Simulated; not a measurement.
# C2H6O2Si: one molecule under many settings, part 2 of 2

Gaussian basis; the settings change from run to run. Earlier steps stand in the parts before.

## 7. wB97X-V/def2-SVP

This run has the search for lower states set to full.

Contents of in.yaml:

```yaml
crystal:
  periodic: [false, false, false]
  atoms:
    - {symbol: C, position_ang: [-0.779111, 1.235793, 0.656967]}
    - {symbol: Si, position_ang: [0.265437, -0.286893, 0.455358]}
    - {symbol: O, position_ang: [1.858147, 0.067673, 0.295751]}
    - {symbol: C, position_ang: [-0.143705, -1.216162, -1.180104]}
    - {symbol: O, position_ang: [0.753669, -1.390785, -1.974661]}
    - {symbol: H, position_ang: [-0.667485, 1.907792, -0.196533]}
    - {symbol: H, position_ang: [-0.483624, 1.778248, 1.558384]}
    - {symbol: H, position_ang: [-1.835097, 0.970575, 0.757068]}
    - {symbol: H, position_ang: [0.023592, -1.223386, 1.587911]}
    - {symbol: H, position_ang: [2.235209, -0.300345, -0.511982]}
    - {symbol: H, position_ang: [-1.161532, -1.599610, -1.427460]}
basis:
  gaussian: {orbitals: def2-SVP}
hamiltonian: {xc: {name: wB97X-V}}
scf: {lower_state_search: full}
```

Launch:

```bash
> dft run in.yaml --threads 4 --pin off --events-out ev --progress --plain --max-ram 10444MiB
```

Log, shortened:

```text
Functional definition: wB97X-V
  name "wB97X-V"
  cite "Mardirossian & Head-Gordon, Phys. Chem. Chem. Phys. 16, 9904 (2014) doi:10.1039/C3CP54374A"
  cite "Becke, J. Chem. Phys. 107, 8554 (1997) doi:10.1063/1.475007"
  cite "Vydrov & Van Voorhis, J. Chem. Phys. 133, 244103 (2010) doi:10.1063/1.3521275"
[...]
      + integral(e_c_pw_opposite_spin*poly(b97_u_opposite, cos0, cos1)) + vv10(b, c)
1146 factors; their error is unknown
296 factors; integrals over basis functions are off by at most 8.1e-6 eV
[...]
mean field -14133.73731922 eV, -519.4052662900 hartree, gradient 1.3e-5 eV, S^2 0.000000; 0 other end points of the search recorded, 0 dependent functions left out
reference -14133.73731760 eV, -519.4052662304 hartree; 24, 24 occupied and 80, 80 virtual orbitals, 1146 factors
Total energy: -14133.73731760 eV, -519.4052662304 hartree
```

It took 3 s on 4 threads of Arm Neoverse V2, shared host; peak memory 0.47 GiB.

## 8. PBE-QIDH/def2-mTZVP

This run has a point charge of 2.00 e beside it, relativity set to scalar.

Changes to in.yaml since step 7:

```diff
@@ -15,4 +15,4 @@
 basis:
-  gaussian: {orbitals: def2-SVP}
-hamiltonian: {xc: {name: wB97X-V}}
-scf: {lower_state_search: full}
+  gaussian: {orbitals: def2-mTZVP, point_charges: [{charge: 2.00, position_ang: [5.217, -0.994, -0.005]}]}
+hamiltonian: {xc: {name: PBE-QIDH}, pseudopotentials: {relativity: scalar}}
+output: {forces: true}
```

Launched as before.

Log, shortened:

```text
Functional definition: PBE-QIDH
  name "PBE-QIDH"
  cite "Brémond, Sancho-García, Pérez-Jiménez & Adamo, J. Chem. Phys. 141, 031101 (2014) doi:10.1063/1.4890314"
  cite "Perdew, Burke & Ernzerhof, Phys. Rev. Lett. 77, 3865 (1996) doi:10.1103/PhysRevLett.77.3865"
[...]
1172 factors; integrals over basis functions are off by at most 1.1e-3 eV
[...]
mean field -14142.55150526 eV, -519.7291816525 hartree, gradient 4.7e-6 eV, S^2 0.000000; 0 other end points of the search recorded, 0 dependent functions left out
9 core orbitals not correlated: weight in the atoms' cores, before any rotation towards them, 1.000 or more for the frozen orbitals, at most 0.000 for the correlated occupied ones
reference -14142.55151794 eV, -519.7291821184 hartree; 15, 15 occupied and 102, 102 virtual orbitals, 1172 factors
second order -23.10779322 eV of doubles, -0.00000000 eV of singles
[...]
Atom 1 at     0.265437    -0.286893     0.455358 Å, force    -2.572949    -0.228315     0.362771 eV/Å
Atom 2 at     1.858147     0.067673     0.295751 Å, force     2.767552    -0.152288    -0.048159 eV/Å
Atom 3 at    -0.143705    -1.216162    -1.180104 Å, force    -0.780765    -0.003489     0.480982 eV/Å
Atom 4 at     0.753669    -1.390785    -1.974661 Å, force     1.018781    -0.078315    -0.363220 eV/Å
Atom 5 at    -0.667485     1.907792    -0.196533 Å, force    -0.092019    -0.060129     0.153919 eV/Å
Atom 6 at    -0.483624     1.778248     1.558384 Å, force    -0.138374    -0.029799    -0.142686 eV/Å
Atom 7 at    -1.835097     0.970575     0.757068 Å, force     0.210307     0.017705    -0.019704 eV/Å
Atom 8 at     0.023592    -1.223386     1.587911 Å, force     0.343315     0.076637    -0.159863 eV/Å
Atom 9 at     2.235209    -0.300345    -0.511982 Å, force    -1.022638     0.083511    -0.505501 eV/Å
Atom 10 at    -1.161532    -1.599610    -1.427460 Å, force     0.377953     0.197614     0.113364 eV/Å
Dipole moment:    -1.118383     0.181546     0.175624 e Å
```

Wall time 4.2 s (4 threads of Arm Neoverse V2, shared host); peak memory 0.47 GiB.

Largest force 2.772 eV/Å, dipole 5.51 D.

## 9. CAM-B3LYP/aug-cc-pVTZ

Options: charge -1, multiplicity 2, restricted open-shell orbitals, coordinates scaled by 1.05, D4 dispersion, the search for lower states set to off.

Contents of in.yaml:

```yaml
crystal:
  periodic: [false, false, false]
  atoms:
    - {symbol: C, position_ang: [-0.818066, 1.297583, 0.689815]}
    - {symbol: Si, position_ang: [0.278709, -0.301237, 0.478126]}
    - {symbol: O, position_ang: [1.951054, 0.071056, 0.310538]}
    - {symbol: C, position_ang: [-0.150890, -1.276970, -1.239109]}
    - {symbol: O, position_ang: [0.791353, -1.460325, -2.073394]}
    - {symbol: H, position_ang: [-0.700859, 2.003182, -0.206360]}
    - {symbol: H, position_ang: [-0.507805, 1.867160, 1.636303]}
    - {symbol: H, position_ang: [-1.926852, 1.019104, 0.794921]}
    - {symbol: H, position_ang: [0.024772, -1.284555, 1.667307]}
    - {symbol: H, position_ang: [2.346969, -0.315362, -0.537581]}
    - {symbol: H, position_ang: [-1.219608, -1.679591, -1.498833]}
basis:
  gaussian: {orbitals: aug-cc-pVTZ}
total_charge: -1
magnetization: {spin_polarized: false, initial_magnetization: 1}
hamiltonian: {xc: {name: CAM-B3LYP}, dispersion: d4}
scf: {lower_state_search: off}
output: {forces: true}
```

Same command.

Log, shortened:

```text
Functional definition: CAM-B3LYP
  name "CAM-B3LYP"
  cite "Yanai, Tew & Handy, Chem. Phys. Lett. 393, 51 (2004) doi:10.1016/j.cplett.2004.06.011"
  cite "Iikura, Tsuneda, Yanai & Hirao, J. Chem. Phys. 115, 3540 (2001) doi:10.1063/1.1383587"
  cite "Becke, Phys. Rev. A 38, 3098 (1988) doi:10.1103/PhysRevA.38.3098"
  cite "Lee, Yang & Parr, Phys. Rev. B 37, 785 (1988) doi:10.1103/PhysRevB.37.785"
  cite "Vosko, Wilk & Nusair, Can. J. Phys. 58, 1200 (1980) doi:10.1139/p80-159"
[...]
  # Exact exchange under (alpha + beta erf(omega r))/r, Becke's under what is left of 1/r.
[...]
1562 factors; their error is unknown
600 factors; integrals over basis functions are off by at most 3.0e-5 eV
[...]
mean field -14144.38759685 eV, -519.7966567739 hartree, gradient 3.0e-6 eV, S^2 0.750000; 0 other end points of the search recorded, 0 dependent functions left out
[...]
Atom 2 at     1.951054     0.071056     0.310538 Å, force    -0.370072    -0.742224    -0.993756 eV/Å
Atom 3 at    -0.150890    -1.276970    -1.239109 Å, force    -0.841914     0.637029     1.434559 eV/Å
Atom 4 at     0.791353    -1.460325    -2.073394 Å, force     0.323593    -0.003133    -0.061003 eV/Å
Atom 5 at    -0.700859     2.003182    -0.206360 Å, force    -0.147515    -1.133730     1.257576 eV/Å
Atom 6 at    -0.507805     1.867160     1.636303 Å, force    -0.507246    -0.606471    -1.163466 eV/Å
Atom 7 at    -1.926852     1.019104     0.794921 Å, force     1.608952     0.317872    -0.194091 eV/Å
Atom 8 at     0.024772    -1.284555     1.667307 Å, force     0.306659     0.989724    -0.333485 eV/Å
Atom 9 at     2.346969    -0.315362    -0.537581 Å, force    -1.336735     0.589864     1.561798 eV/Å
Atom 10 at    -1.219608    -1.679591    -1.498833 Å, force     1.373330     0.586764     0.566423 eV/Å
Dipole moment:     0.021144     0.407435     0.613941 e Å
Checks for a lower state left out: stability, starts, cluster_reference, orbital_swaps, neighbouring_geometries, increment
```

Wall time 14 s (4 threads of Arm Neoverse V2, shared host); peak memory 2 GiB.

Largest force 2.904 eV/Å.

## 10. CAM-B3LYP/cc-pVTZ

Set apart from the defaults: charge -1, multiplicity 2, atoms shaken by 0.08 Å, high accuracy.

Contents of in.yaml:

```yaml
crystal:
  periodic: [false, false, false]
  atoms:
    - {symbol: C, position_ang: [-0.885021, 1.290323, 0.711623]}
    - {symbol: Si, position_ang: [0.292835, -0.363758, 0.491102]}
    - {symbol: O, position_ang: [1.827331, 0.031662, 0.288847]}
    - {symbol: C, position_ang: [-0.084045, -1.245822, -1.143052]}
    - {symbol: O, position_ang: [0.924076, -1.452615, -2.036383]}
    - {symbol: H, position_ang: [-0.670760, 1.780443, -0.216794]}
    - {symbol: H, position_ang: [-0.447690, 1.864501, 1.622224]}
    - {symbol: H, position_ang: [-1.778430, 0.939807, 0.702796]}
    - {symbol: H, position_ang: [0.103760, -1.353711, 1.657596]}
    - {symbol: H, position_ang: [2.249044, -0.359347, -0.528208]}
    - {symbol: H, position_ang: [-1.241379, -1.484718, -1.467293]}
basis:
  gaussian: {orbitals: cc-pVTZ}
total_charge: -1
magnetization: {spin_polarized: true, initial_magnetization: 1}
hamiltonian: {xc: {name: CAM-B3LYP}}
accuracy: high
output: {forces: true}
```

The command is unchanged.

Log, shortened:

```text
Functional definition: CAM-B3LYP
  name "CAM-B3LYP"
  cite "Yanai, Tew & Handy, Chem. Phys. Lett. 393, 51 (2004) doi:10.1016/j.cplett.2004.06.011"
  cite "Iikura, Tsuneda, Yanai & Hirao, J. Chem. Phys. 115, 3540 (2001) doi:10.1063/1.1383587"
  cite "Becke, Phys. Rev. A 38, 3098 (1988) doi:10.1103/PhysRevA.38.3098"
  cite "Lee, Yang & Parr, Phys. Rev. B 37, 785 (1988) doi:10.1103/PhysRevB.37.785"
  cite "Vosko, Wilk & Nusair, Can. J. Phys. 58, 1200 (1980) doi:10.1139/p80-159"
[...]
  # Exact exchange under (alpha + beta erf(omega r))/r, Becke's under what is left of 1/r.
[...]
4267 factors; integrals over basis functions are off by at most 2.2e-8 eV
581 factors; integrals over basis functions are off by at most 2.2e-9 eV
[...]
mean field -14143.46730819 eV, -519.7628367894 hartree, gradient 5.9e-8 eV, S^2 0.754903; 0 other end points of the search recorded, 0 dependent functions left out
[...]
Atom 1 at     0.292835    -0.363758     0.491102 Å, force    -2.981195    -0.968601    -1.873621 eV/Å
Atom 2 at     1.827331     0.031662     0.288847 Å, force     3.062828     0.459281    -0.466088 eV/Å
Atom 3 at    -0.084045    -1.245822    -1.143052 Å, force    -0.307096    -0.277269    -1.388824 eV/Å
Atom 4 at     0.924076    -1.452615    -2.036383 Å, force    -1.978600     0.570762     2.079072 eV/Å
Atom 5 at    -0.670760     1.780443    -0.216794 Å, force     0.107303     0.569964    -0.328627 eV/Å
Atom 6 at    -0.447690     1.864501     1.622224 Å, force    -1.443778    -0.742503    -1.476863 eV/Å
Atom 7 at    -1.778430     0.939807     0.702796 Å, force    -6.000228    -1.760792     0.635317 eV/Å
Atom 8 at     0.103760    -1.353711     1.657596 Å, force     0.089102     0.810926     0.016975 eV/Å
Atom 9 at     2.249044    -0.359347    -0.528208 Å, force    -1.269616     0.299202     0.885078 eV/Å
Atom 10 at    -1.241379    -1.484718    -1.467293 Å, force     2.367229     0.355871     0.494533 eV/Å
Dipole moment:    -0.101695     0.613719     0.738598 e Å
```

Wall time 22 s (4 threads of Arm Neoverse V2, shared host); peak memory 2.2 GiB.

Largest force 8.502 eV/Å, ⟨S²⟩ 0.755.

## 11. The runs in one table

| level | charge | multiplicity | geometry | functions | energy (eV) | time |
| --- | --- | --- | --- | --- | --- | --- |
| B97M-V/x2c-TZVPPall | 0 | 1 | relaxed, point charge | 250 | -14164.192 | 12 s |
| r2SCAN50/def2-mTZVP | 0 | 1 | relaxed | 126 | -14140.638 | 3.6 s |
| PBEsol/def2-SVPD | 0 | 3 | relaxed | 158 | -14086.352 | 4.5 s |
| CAM-B3LYP/def2-mTZVP | 0 | 1 | relaxed | 126 | -14144.460 | 1.9 s |
| LC-wPBE/STO-3G | 0 | 1 | relaxed | 35 | -13962.209 | 1 s |
| wB97X-V/def2-SVP | 0 | 1 | relaxed | 104 | -14133.737 | 3 s |
| PBE-QIDH/def2-mTZVP | 0 | 1 | relaxed, point charge | 126 | -14150.254 | 4.2 s |
| CAM-B3LYP/aug-cc-pVTZ | -1 | 2 | scaled | 372 | -14144.596 | 14 s |
| CAM-B3LYP/cc-pVTZ | -1 | 2 | shaken | 238 | -14143.467 | 22 s |

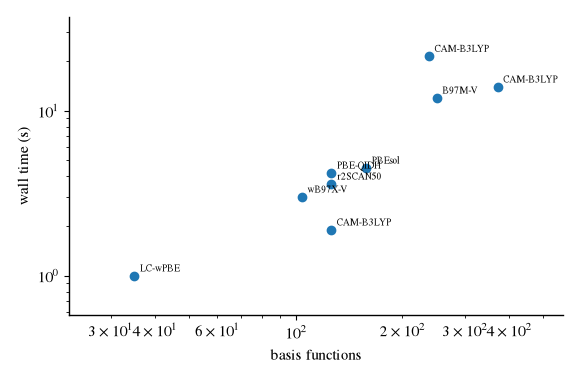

Wall time against the number of basis functions (shared host).

## 12. What came out

What follows sums up all 2 parts.

| quantity | value |
| --- | --- |
| runs | 9 |
| quickest | LC-wPBE/STO-3G, 1 s |
| slowest | CAM-B3LYP/cc-pVTZ, 22 s |
| spread of total energies, same state and geometry | 182.3 eV |
| dipole, same state and geometry | 2.34 to 2.43 D |

What this shows: CAM-B3LYP/cc-pVTZ took 22 times as long as LC-wPBE/STO-3G. The jobs differ in tasks and options as well as level. The totals spread over 182 eV; they can't be compared across methods or bases. At the PBE0-D4/def2-TZVP geometry and in the same state, the sound runs without point charges leave forces up to 0.85 eV/Å (r2SCAN50/def2-mTZVP).
